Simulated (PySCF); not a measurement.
# ethanethiol (C2H6S): NMR shifts and electronic excitations at several levels of theory, part 2 of 3

PySCF 2.14.0. Atoms count from 0. The steps go on from the part before.

### Step 7. Nuclear shieldings: PBE0/pcSseg-0

What the job is given:

```
{"job": {"kind": "nmr", "xc": "PBE0", "basis": "pcSseg-0", "pop": true}, "charge": 0, "multiplicity": 1}
C     -0.810761     0.525192     0.098629
C      0.116487    -0.657634    -0.099145
S      1.715806    -0.505573     0.758939
H     -1.776680     0.351699    -0.402791
H     -0.376531     1.446172    -0.321133
H     -0.999958     0.703116     1.167495
H     -0.323020    -1.575973     0.320742
H      0.297213    -0.856344    -1.166758
H      2.157667     0.569875     0.070814
```

Level: GIAO PBE0/pcSseg-0 NMR shielding, non-relativistic, gas phase.

The program printed:

```text
coarse grid: 7520 points
cycle   1  E = -477.0793880872  dE =  3.319e-03  |g| = 2.071e-01  |ddm| = 2.668e+00
cycle   2  E = -477.0847125436  dE = -5.324e-03  |g| = 1.870e-01  |ddm| = 6.838e-01
cycle   3  E = -477.0943695757  dE = -9.657e-03  |g| = 1.555e-02  |ddm| = 2.465e-01
cycle   4  E = -477.0944191094  dE = -4.953e-05  |g| = 8.044e-03  |ddm| = 3.063e-02
cycle   5  E = -477.0944366236  dE = -1.751e-05  |g| = 8.568e-04  |ddm| = 1.088e-02
cycle   6  E = -477.0944367910  dE = -1.673e-07  |g| = 3.849e-04  |ddm| = 1.626e-03
final grid: 66400 points
cycle   7  E = -477.1191102914  dE = -7.605e-06  |g| = 5.055e-03  |ddm| = 1.951e-02
cycle   8  E = -477.1191072990  dE =  2.992e-06  |g| = 6.051e-03  |ddm| = 1.375e-02
cycle   9  E = -477.1191169609  dE = -9.662e-06  |g| = 3.193e-04  |ddm| = 7.929e-03
cycle  10  E = -477.1191169883  dE = -2.735e-08  |g| = 6.179e-05  |ddm| = 4.908e-04
cycle  11  E = -477.1191169892  dE = -9.247e-10  |g| = 1.951e-05  |ddm| = 8.152e-05
converged SCF energy = -477.1191169892

GIAO shielding tensors (ppm)
atom      isotropic    diamagn.    paramagn.     s11        s22        s33       span
  0 C      170.381     247.757     -77.376    152.684    164.281    194.178     41.494
  1 C      170.005     250.290     -80.285    150.636    173.742    185.638     35.002
  2 S      610.206    1053.313    -443.107    482.359    558.947    789.311    306.952
  3 H       31.263      29.466       1.797     26.230     28.413     39.147     12.917
  4 H       31.909      29.639       2.271     28.052     30.366     37.310      9.259
  5 H       31.400      29.143       2.257     27.648     29.487     37.064      9.416
  6 H       30.958      30.536       0.422     24.957     29.896     38.021     13.064
  7 H       30.502      30.595      -0.093     24.082     29.748     37.676     13.594
  8 H       31.994      29.267       2.727     24.764     30.820     40.398     15.634
```

Run time: 2 s. Hardware: 1 thread, shared host.

This run: δ C1 23.5, C0 23.1, S2 -95, H6 2.10, H3 1.31 ppm (means over like atoms).

### Step 8. Ultraviolet spectrum: HF/def2-SVPD

Same as in step 7 but for these lines:

```diff
@@ -1,2 +1,2 @@
-{"job": {"kind": "nmr", "xc": "PBE0", "basis": "pcSseg-0", "pop": true}, "charge": 0, "multiplicity": 1}
+{"job": {"kind": "uv", "xc": "HF", "basis": "def2-SVPD", "ip": true}, "charge": 0, "multiplicity": 1}
 C     -0.810761     0.525192     0.098629
```

Level: TDDFT HF/def2-SVPD, vertical, gas phase, core orbitals frozen in the response.

The program printed:

```text
final grid: 66400 points
cycle   1  E = -476.5409809543  dE =  1.892e-01  |g| = 3.305e-01  |ddm| = 3.003e+00
cycle   2  E = -476.5781898051  dE = -3.721e-02  |g| = 1.444e-01  |ddm| = 5.856e-01
cycle   3  E = -476.5839044949  dE = -5.715e-03  |g| = 4.154e-02  |ddm| = 2.945e-01
cycle   4  E = -476.5846916173  dE = -7.871e-04  |g| = 7.294e-03  |ddm| = 8.559e-02
cycle   5  E = -476.5847241518  dE = -3.253e-05  |g| = 2.392e-03  |ddm| = 2.096e-02
cycle   6  E = -476.5847287650  dE = -4.613e-06  |g| = 7.102e-04  |ddm| = 8.254e-03
cycle   7  E = -476.5847292017  dE = -4.366e-07  |g| = 1.743e-04  |ddm| = 2.528e-03
cycle   8  E = -476.5847292289  dE = -2.729e-08  |g| = 4.580e-05  |ddm| = 7.204e-04
cycle   9  E = -476.5847292303  dE = -1.388e-09  |g| = 1.485e-05  |ddm| = 1.469e-04
cycle  10  E = -476.5847292305  dE = -1.721e-10  |g| = 3.886e-06  |ddm| = 5.098e-05
converged SCF energy = -476.5847292305

Static polarisability (au): isotropic 46.431, principal 41.604 43.659 54.030

Singlet excitations
state   eV       nm        f      main configurations
  1   5.9638    207.9   0.00452   H->L 0.34, H->L+4 0.19, H->L+6 0.14
  2   6.9129    179.4   0.03995   H->L+1 0.49, H->L 0.29
  3   7.9636    155.7   0.02337   H->L+2 0.77, H->L+1 0.10
  4   8.2405    150.5   0.05948   H->L+3 0.41, H->L+4 0.17, H->L 0.12
  5   8.6985    142.5   0.03994   H->L+3 0.43, H->L 0.18, H->L+6 0.17
  6   9.0449    137.1   0.03815   H-1->L 0.41, H-1->L+4 0.11, H->L+8 0.08
  7   9.2570    133.9   0.05525   H->L+8 0.27, H->L+1 0.13, H->L+10 0.13
  8   9.6557    128.4   0.05223   H-1->L+1 0.20, H->L+4 0.20, H-1->L 0.14
  9   9.6690    128.2   0.26023   H->L+4 0.24, H-1->L+1 0.18, H->L+6 0.16
 10   9.8611    125.7   0.07607   H->L+7 0.38, H-1->L+1 0.17, H->L+13 0.09

Triplet excitations (Tamm-Dancoff, eV): 5.3614 6.2524 7.2301 7.4779
Vertical ionisation energy (delta-SCF) = 8.2267 eV
```

Wall time 2.1 s (1 thread, shared host).

Frontier orbitals and where they lie:

```csv
orbital,eV,atoms
HOMO−3,-14.26,"C0 32 %, H5 19 %, C1 17 %"
HOMO−2,-13.49,"C1 26 %, C0 18 %, H6 15 %"
HOMO−1,-12.21,"S2 58 %, C1 18 %, C0 8 %"
HOMO,-9.69,"S2 77 %, C1 10 %, H8 6 %"
LUMO,2.47,"S2 47 %, C0 14 %, H8 11 %"
LUMO+1,2.56,"S2 85 %, H8 4 %"
LUMO+2,3.03,"S2 84 %, H6 5 %"
```

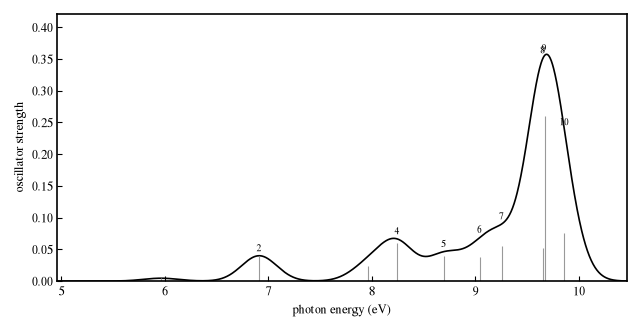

Absorption spectrum from the 10 singlet states computed; above the last one it falls off for lack of states. Lines are broadened to a width of 0.40 eV (Gaussian).

Further results of this job:

```csv
property,computed,measured
dipole moment (D),1.82,1.58
polarisability (Å³),6.88,7.38
HOMO–LUMO gap (eV),12.15,–
−ε(HOMO) (eV),9.69,–
```

Measured: gas; NIST CCCBDB Release 22 (SRD 101), experimental dipoles; gas; NIST CCCBDB Release 22 (SRD 101), experimental polarizabilities.

### Step 9. Excited states and response: LDA/def2-SVPD

Same as in step 8 but for these lines:

```diff
@@ -1,2 +1,2 @@
-{"job": {"kind": "uv", "xc": "HF", "basis": "def2-SVPD", "ip": true}, "charge": 0, "multiplicity": 1}
+{"job": {"kind": "uv", "xc": "LDA", "basis": "def2-SVPD", "ip": true}, "charge": 0, "multiplicity": 1}
 C     -0.810761     0.525192     0.098629
```

Level: TDDFT LDA/def2-SVPD, vertical, gas phase, core orbitals frozen in the response.

The program printed:

```text
coarse grid: 7520 points
cycle   1  E = -475.5918711789  dE = -5.517e-03  |g| = 4.012e-01  |ddm| = 3.344e+00
cycle   2  E = -475.5212510272  dE =  7.062e-02  |g| = 6.464e-01  |ddm| = 1.120e+00
cycle   3  E = -475.6383329748  dE = -1.171e-01  |g| = 7.441e-02  |ddm| = 7.087e-01
cycle   4  E = -475.6398334288  dE = -1.500e-03  |g| = 2.959e-02  |ddm| = 1.553e-01
cycle   5  E = -475.6400569445  dE = -2.235e-04  |g| = 7.355e-03  |ddm| = 3.926e-02
cycle   6  E = -475.6400708586  dE = -1.391e-05  |g| = 1.362e-03  |ddm| = 1.194e-02
cycle   7  E = -475.6400713659  dE = -5.072e-07  |g| = 3.701e-04  |ddm| = 2.612e-03
final grid: 66400 points
cycle   8  E = -475.7021883159  dE = -2.260e-05  |g| = 2.222e-03  |ddm| = 5.822e-02
cycle   9  E = -475.7021862411  dE =  2.075e-06  |g| = 3.590e-03  |ddm| = 5.581e-03
cycle  10  E = -475.7021895648  dE = -3.324e-06  |g| = 3.890e-04  |ddm| = 3.832e-03
cycle  11  E = -475.7021896108  dE = -4.591e-08  |g| = 1.750e-04  |ddm| = 8.607e-04
cycle  12  E = -475.7021896189  dE = -8.118e-09  |g| = 3.335e-05  |ddm| = 2.183e-04
cycle  13  E = -475.7021896192  dE = -3.167e-10  |g| = 8.537e-06  |ddm| = 5.898e-05
converged SCF energy = -475.7021896192

Static polarisability (au): isotropic 51.374, principal 45.315 48.418 60.388

Singlet excitations
state   eV       nm        f      main configurations
  1   5.0921    243.5   0.01518   H->L 0.99
  2   5.8295    212.7   0.02873   H->L+1 0.97
  3   6.2985    196.8   0.03217   H->L+2 0.98
  4   6.5958    188.0   0.00441   H->L+3 0.94
  5   6.7235    184.4   0.02181   H->L+4 0.96
  6   7.4510    166.4   0.01082   H-1->L 0.85
  7   7.6903    161.2   0.01501   H->L+6 0.61, H->L+5 0.28
  8   7.7914    159.1   0.04367   H->L+5 0.43, H->L+6 0.27, H->L+7 0.23
  9   7.9304    156.3   0.05013   H->L+7 0.70, H->L+5 0.11, H->L+8 0.09
 10   7.9813    155.3   0.00598   H-2->L 0.96

Triplet excitations (Tamm-Dancoff, eV): 4.8144 5.4634 6.1301 6.5129
Vertical ionisation energy (delta-SCF) = 9.3377 eV
```

Wall time 9.1 s (1 thread, shared host).

This run: HOMO -5.69 eV, LUMO -0.72 eV; lowest singlet 5.09 eV.

### Step 10. TDDFT and polarisability: PBE/def2-SVPD

Same as in step 9 but for these lines:

```diff
@@ -1,2 +1,2 @@
-{"job": {"kind": "uv", "xc": "LDA", "basis": "def2-SVPD", "ip": true}, "charge": 0, "multiplicity": 1}
+{"job": {"kind": "uv", "xc": "PBE", "basis": "def2-SVPD", "ip": true}, "charge": 0, "multiplicity": 1}
 C     -0.810761     0.525192     0.098629
```

With the program's defaults for keys left out, this is: TDDFT PBE/def2-SVPD, vertical, gas phase, core orbitals frozen in the response.

The program printed:

```text
coarse grid: 7520 points
cycle   1  E = -477.4466402792  dE = -9.489e-03  |g| = 3.685e-01  |ddm| = 3.393e+00
cycle   2  E = -477.3916465392  dE =  5.499e-02  |g| = 5.798e-01  |ddm| = 1.064e+00
cycle   3  E = -477.4866650383  dE = -9.502e-02  |g| = 6.794e-02  |ddm| = 6.525e-01
cycle   4  E = -477.4879311237  dE = -1.266e-03  |g| = 2.564e-02  |ddm| = 1.407e-01
cycle   5  E = -477.4881006964  dE = -1.696e-04  |g| = 6.514e-03  |ddm| = 3.495e-02
cycle   6  E = -477.4881114611  dE = -1.076e-05  |g| = 1.246e-03  |ddm| = 1.072e-02
cycle   7  E = -477.4881119078  dE = -4.466e-07  |g| = 3.062e-04  |ddm| = 2.504e-03
final grid: 66400 points
cycle   8  E = -477.5505753917  dE = -8.869e-06  |g| = 1.088e-02  |ddm| = 7.234e-02
cycle   9  E = -477.5505039062  dE =  7.149e-05  |g| = 1.937e-02  |ddm| = 3.242e-02
cycle  10  E = -477.5506058787  dE = -1.020e-04  |g| = 1.326e-03  |ddm| = 2.260e-02
cycle  11  E = -477.5506064137  dE = -5.350e-07  |g| = 2.996e-04  |ddm| = 2.253e-03
cycle  12  E = -477.5506064385  dE = -2.483e-08  |g| = 3.900e-05  |ddm| = 4.670e-04
cycle  13  E = -477.5506064390  dE = -4.375e-10  |g| = 7.882e-06  |ddm| = 8.179e-05
converged SCF energy = -477.5506064390

Static polarisability (au): isotropic 50.686, principal 44.679 47.712 59.668

Singlet excitations
state   eV       nm        f      main configurations
  1   5.1126    242.5   0.01454   H->L 1.00
  2   5.8010    213.7   0.02831   H->L+1 0.98
  3   6.2394    198.7   0.03051   H->L+2 0.98
  4   6.5164    190.3   0.00588   H->L+3 0.94
  5   6.6558    186.3   0.01903   H->L+4 0.95
  6   7.5097    165.1   0.01054   H-1->L 0.85
  7   7.7187    160.6   0.01538   H->L+6 0.89
  8   7.7312    160.4   0.03067   H->L+5 0.56, H->L+7 0.37
  9   7.9334    156.3   0.05727   H->L+7 0.53, H->L+5 0.29, H->L+8 0.13
 10   8.0879    153.3   0.06551   H->L+8 0.55, H-1->L+1 0.30

Triplet excitations (Tamm-Dancoff, eV): 4.7667 5.3879 6.0337 6.3969
Vertical ionisation energy (delta-SCF) = 9.1577 eV
```

It took 13 s on 1 thread, shared host.

This run: HOMO -5.60 eV, LUMO -0.60 eV; lowest singlet 5.11 eV.

### Step 11. Excited states and response: B3LYP/def2-SVPD

Same as in step 10 but for these lines:

```diff
@@ -1,2 +1,2 @@
-{"job": {"kind": "uv", "xc": "PBE", "basis": "def2-SVPD", "ip": true}, "charge": 0, "multiplicity": 1}
+{"job": {"kind": "uv", "xc": "B3LYP", "basis": "def2-SVPD", "ip": true}, "charge": 0, "multiplicity": 1}
 C     -0.810761     0.525192     0.098629
```

Method: TDDFT B3LYP/def2-SVPD, vertical, gas phase, core orbitals frozen in the response.

The program printed:

```text
coarse grid: 7520 points
cycle   1  E = -477.7880258820  dE =  1.383e-02  |g| = 2.735e-01  |ddm| = 3.385e+00
cycle   2  E = -477.7838312925  dE =  4.195e-03  |g| = 3.119e-01  |ddm| = 7.744e-01
cycle   3  E = -477.8109779992  dE = -2.715e-02  |g| = 3.261e-02  |ddm| = 3.770e-01
cycle   4  E = -477.8112120851  dE = -2.341e-04  |g| = 1.762e-02  |ddm| = 7.555e-02
cycle   5  E = -477.8112967772  dE = -8.469e-05  |g| = 3.625e-03  |ddm| = 2.465e-02
cycle   6  E = -477.8113000297  dE = -3.252e-06  |g| = 6.244e-04  |ddm| = 6.179e-03
final grid: 66400 points
cycle   7  E = -477.8623911080  dE = -1.669e-05  |g| = 3.704e-03  |ddm| = 5.154e-02
cycle   8  E = -477.8623883360  dE =  2.772e-06  |g| = 4.891e-03  |ddm| = 9.894e-03
cycle   9  E = -477.8623946691  dE = -6.333e-06  |g| = 3.363e-04  |ddm| = 5.538e-03
cycle  10  E = -477.8623947004  dE = -3.132e-08  |g| = 1.132e-04  |ddm| = 6.223e-04
cycle  11  E = -477.8623947035  dE = -3.108e-09  |g| = 1.999e-05  |ddm| = 1.576e-04
cycle  12  E = -477.8623947036  dE = -1.264e-10  |g| = 4.176e-06  |ddm| = 4.390e-05
converged SCF energy = -477.8623947036

Static polarisability (au): isotropic 49.450, principal 43.866 46.526 57.960

Singlet excitations
state   eV       nm        f      main configurations
  1   5.3213    233.0   0.01080   H->L 0.95
  2   6.0248    205.8   0.02972   H->L+1 0.97
  3   6.6903    185.3   0.03335   H->L+2 0.73, H->L+3 0.18
  4   6.9252    179.0   0.01239   H->L+3 0.76, H->L+4 0.12, H->L+2 0.11
  5   7.0774    175.2   0.01354   H->L+4 0.83, H->L+2 0.10
  6   7.8890    157.2   0.01349   H-1->L 0.87
  7   8.1142    152.8   0.02960   H->L+5 0.90
  8   8.1464    152.2   0.03904   H->L+6 0.68, H->L+7 0.22
  9   8.3098    149.2   0.07023   H->L+7 0.65, H->L+6 0.22, H->L+8 0.09
 10   8.4748    146.3   0.09739   H-1->L+1 0.52, H->L+8 0.38

Triplet excitations (Tamm-Dancoff, eV): 4.9474 5.5986 6.5086 6.8303
Vertical ionisation energy (delta-SCF) = 9.2774 eV
```

Run time: 9.7 s. Hardware: 1 thread, shared host.

In short: HOMO -6.60 eV, LUMO -0.07 eV; lowest singlet 5.32 eV.

### Step 12. Excited states and response: PBE0/def2-SVPD

Same as in step 11 but for these lines:

```diff
@@ -1,2 +1,2 @@
-{"job": {"kind": "uv", "xc": "B3LYP", "basis": "def2-SVPD", "ip": true}, "charge": 0, "multiplicity": 1}
+{"job": {"kind": "uv", "xc": "PBE0", "basis": "def2-SVPD", "ip": true}, "charge": 0, "multiplicity": 1}
 C     -0.810761     0.525192     0.098629
```

Level: TDDFT PBE0/def2-SVPD, vertical, gas phase, core orbitals frozen in the response.

The program printed:

```text
coarse grid: 7520 points
cycle   1  E = -477.5371651427  dE =  1.868e-02  |g| = 2.383e-01  |ddm| = 3.213e+00
cycle   2  E = -477.5388006838  dE = -1.636e-03  |g| = 2.427e-01  |ddm| = 6.636e-01
cycle   3  E = -477.5551010378  dE = -1.630e-02  |g| = 2.371e-02  |ddm| = 2.975e-01
cycle   4  E = -477.5552113216  dE = -1.103e-04  |g| = 1.424e-02  |ddm| = 6.045e-02
cycle   5  E = -477.5552682149  dE = -5.689e-05  |g| = 2.895e-03  |ddm| = 2.171e-02
cycle   6  E = -477.5552702631  dE = -2.048e-06  |g| = 5.145e-04  |ddm| = 4.854e-03
final grid: 66400 points
cycle   7  E = -477.6023380714  dE = -1.286e-05  |g| = 6.635e-03  |ddm| = 5.123e-02
cycle   8  E = -477.6023306019  dE =  7.469e-06  |g| = 8.398e-03  |ddm| = 1.803e-02
cycle   9  E = -477.6023496671  dE = -1.907e-05  |g| = 5.519e-04  |ddm| = 1.035e-02
cycle  10  E = -477.6023497513  dE = -8.424e-08  |g| = 1.167e-04  |ddm| = 9.584e-04
cycle  11  E = -477.6023497548  dE = -3.500e-09  |g| = 2.329e-05  |ddm| = 1.954e-04
cycle  12  E = -477.6023497549  dE = -1.485e-10  |g| = 6.671e-06  |ddm| = 4.748e-05
converged SCF energy = -477.6023497549

Static polarisability (au): isotropic 48.825, principal 43.318 45.961 57.195

Singlet excitations
state   eV       nm        f      main configurations
  1   5.4752    226.4   0.00875   H->L 0.93
  2   6.2233    199.2   0.03310   H->L+1 0.96
  3   6.9557    178.2   0.03309   H->L+2 0.69, H->L+3 0.19
  4   7.2006    172.2   0.01720   H->L+3 0.69, H->L+4 0.21
  5   7.3432    168.8   0.01115   H->L+4 0.72, H->L+2 0.15, H->L+3 0.11
  6   8.1028    153.0   0.01507   H-1->L 0.85
  7   8.3284    148.9   0.03807   H->L+5 0.63, H->L+6 0.14, H->L+7 0.13
  8   8.3912    147.8   0.05483   H->L+6 0.65, H->L+5 0.25
  9   8.5770    144.6   0.05781   H->L+7 0.65, H->L+8 0.14, H->L+6 0.12
 10   8.6961    142.6   0.11609   H-1->L+1 0.57, H->L+8 0.27, H->L+7 0.08

Triplet excitations (Tamm-Dancoff, eV): 5.0350 5.7366 6.7269 7.0365
Vertical ionisation energy (delta-SCF) = 9.2275 eV
```

It took 9.8 s on 1 thread, shared host.

Key values: HOMO -6.83 eV, LUMO 0.22 eV; lowest singlet 5.48 eV.

[end of part 2 of 3]
